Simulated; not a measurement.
**Single-point calculation, with input and output: CHOSe**

System: CHOSe, multiplicity 2.
Method: UKS wB97M-V/def2-TZVPP.

The geometry is a minimum found at another level. The geometry comes from this level: PBE0-D4/def2-TZVP.

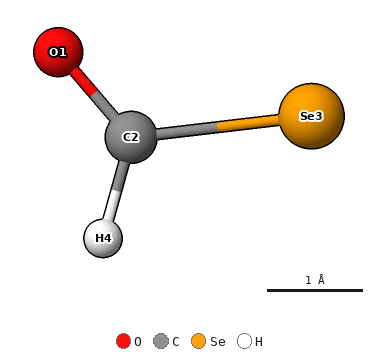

Figure 1. The structure as given in the input (ball-and-stick view, seen on its broad side; atoms are numbered from 1 in the order of the input). Bond lengths as drawn: C–H 1.11 Å, C–O 1.19 Å and C–Se 1.92 Å.

## Input
```yaml
crystal:
  periodic: [false, false, false]
  atoms:
    - {symbol: O, position_ang: [0.619056, 0.310870, 1.133603]}
    - {symbol: C, position_ang: [0.155423, -0.087567, 0.111159]}
    - {symbol: Se, position_ang: [-1.268409, 0.781444, -0.837152]}
    - {symbol: H, position_ang: [0.493919, -1.004757, -0.407610]}
basis:
  gaussian: {orbitals: def2-TZVPP}
magnetization: {spin_polarized: true, initial_magnetization: 1}
hamiltonian: {xc: {name: wB97M-V}}
```

Launched with:
```bash
dft run in.yaml --threads 2 --pin off --events-out ev --progress --plain --max-ram 4352MiB
```

## The program's output
```
Functional definition: wB97M-V
  name "wB97M-V"
  cite "Mardirossian & Head-Gordon, J. Chem. Phys. 144, 214110 (2016) doi:10.1063/1.4952647"
  cite "Becke, J. Chem. Phys. 107, 8554 (1997) doi:10.1063/1.475007"
  cite "Vydrov & Van Voorhis, J. Chem. Phys. 133, 244103 (2010) doi:10.1063/1.3521275"
  # Of w^i u^j: cxij and so on, Table III.
  parameter omega = 0.3/bohr
  parameter cx = 0.15
  parameter cx01 = 1.007
  parameter cx10 = 0.259
  parameter css00 = 0.443
  parameter css04 = -1.437
  parameter css10 = -4.535
  parameter css20 = -3.390
  parameter css43 = 4.278
  parameter cos00 = 1.000
  parameter cos10 = 1.358
  parameter cos20 = 2.924
  parameter cos21 = -8.812
  parameter cos60 = -1.390
  parameter cos61 = 9.142
  parameter b = 6.0
  parameter c = 0.01
  gx(w, u) = 1 - cx + cx01*u + cx10*w
  gss(w, u) = css00 + css04*u^4 + css10*w + css20*w^2 + css43*w^4*u^3
  gos(w, u) = cos00 + cos10*w + (cos20 + cos21*u)*w^2 + (cos60 + cos61*u)*w^6
  exchange = spin_sum(e_x_unif_sr(omega)*gx(b97_w, b97_u_x)) + cx*exact_x_sr(omega) + exact_x_lr(omega)
  correlation = spin_sum(e_c_pw_mod_same_spin*gss(b97_w, b97_u_same))
      + integral(e_c_pw_mod_opposite_spin*gos(b97_w_opposite, b97_u_opposite)) + vv10(b, c)
785 factors; their error is unknown
146 factors; integrals over basis functions are off by at most 5.7e-5 eV
mean field evaluation 1: about -68440.8383 eV, gradient 3.3e1 eV
mean field evaluation 2: about -68435.2176 eV, gradient 5.3e1 eV
mean field evaluation 4: about -68444.9974 eV, gradient 2.2e0 eV
mean field evaluation 8: about -68445.2732 eV, gradient 2.6e-1 eV
mean field evaluation 16: about -68445.2736 eV, gradient 1.7e-3 eV
mean field evaluation 32: about -68445.1840 eV, gradient 5.5e-1 eV
mean field -68445.27360589 eV, -2515.3174111438 hartree, gradient 7.9e-6 eV, S^2 0.753336; 1 other end points of the search recorded, 0 dependent functions left out
reference -68445.27363733 eV, -2515.3174122992 hartree; 25, 24 occupied and 99, 100 virtual orbitals, 785 factors
Total energy: -68445.27363733 eV, -2515.3174122992 hartree
```

## Summary

| quantity | value |
| --- | --- |
| outcome | converged |
| total energy | −68445.2736 eV |
| ⟨S²⟩ | 0.753 |
| SCF solution under orbital rotations | stable |
| hardware | 2 threads of Intel Xeon, 15 GiB of memory available, shared host |
| wall time | 13 s (CPU time 25 s) |
| peak memory | 0.55 GiB |
